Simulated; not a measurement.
# BaFeF₄: which moments are parallel?

BaFeF₄ (space group Cmc2₁, No. 36). Collinear spins, PBEsol+U. Red arrows stand for moments up, blue ones for moments down; the arrows' direction in space is only a way to draw them. Other atoms are drawn small. Thin lines mark a cell that repeats in the calculation.

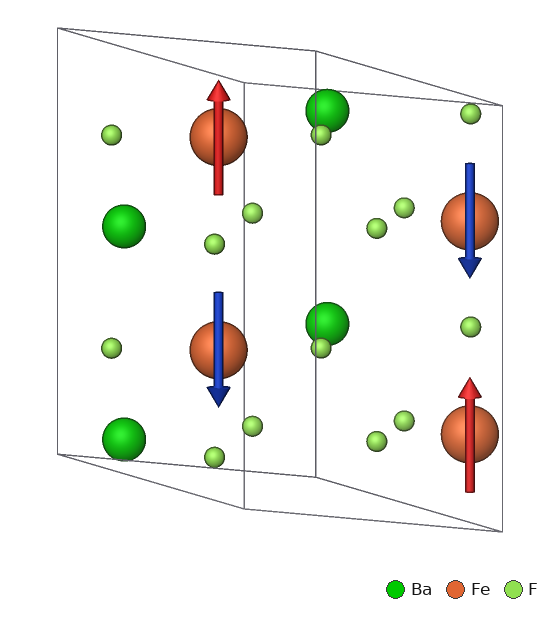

The Fe atoms carry 3.40 μB each, as the program attributes them to the atoms. Counted once each, as many moments point up as down, so the order is antiferromagnetic. Seen from any one Fe atom, both Fe at 3.89 Å are antiparallel; both Fe at 4.24 Å are antiparallel; all four Fe at 5.75 Å are parallel. Whether this order is the lowest in energy takes runs of other orders to tell.

Cost of the run (SCF, PBEsol+U, spin-polarised, BaFeF4, 24 atoms, k-mesh 6×3×4, cutoff 420 eV): 71 s of wall time on 8 threads of Arm Neoverse V2, shared host.
